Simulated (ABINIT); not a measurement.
# The band structure of NaI

NaI, cubic, space group Fm3̄m (No. 225), a = 6.473 Å. The plot shows bands calculated in ABINIT with the PBE functional (a plane-wave cutoff of 1034 eV). Dots are the computed points. Zero is the top of the valence band.

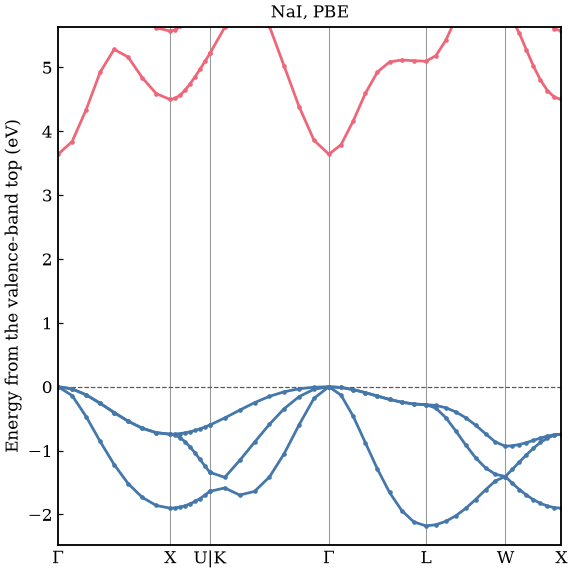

Both band edges lie at Γ on this path. The smallest gap on the path, 3.64 eV, is a vertical one to within 0.01 eV. The uppermost set of filled bands, three in number, spans 2.2 eV on these lines. Gaps from PBE tend to fall short of measured ones, often by a third or more. Spin–orbit coupling is left out; with I in the crystal it would split and shift some of these bands, gaps included.

Measured cost of this study's runs, whether or not they are used above (ABINIT, PBE, NaI, 2 atoms, cutoff 38 Ha), all on 4 MPI ranks of Arm Neoverse N1, shared host:

| run | k-mesh | wall time |
| --- | --- | --- |
| SCF | 6×6×6 | 19 s |
| bands | – | 26 s |

Each time is that of one step. Some steps read the files of earlier runs, which need not all be listed here.
